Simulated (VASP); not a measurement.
# Band structure of ZrC, by element

ZrC (space group Fm3̄m, No. 225), with a = 4.675 Å. A PBE calculation with spin–orbit coupling by VASP (8 × 8 × 8 k-points). The size of the dots shows how much of each state lies on each element, as shares of the weight projected on atoms.

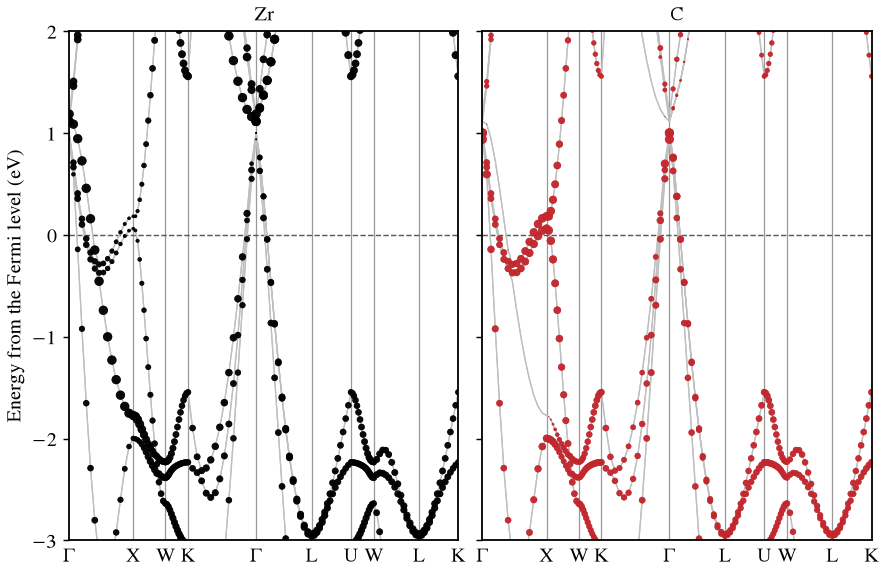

Within 0.3 eV of the Fermi level the states on these lines have 64 % of their weight on C and 36 % on Zr.

The run (VASP, SCF and bands, PBE+D3(BJ), spin-orbit, ZrC, 2 atoms, k-mesh 8×8×8, cutoff 520 eV) took 98 s on 1 MPI rank of Intel Xeon 6975P-C (Granite Rapids), shared host.
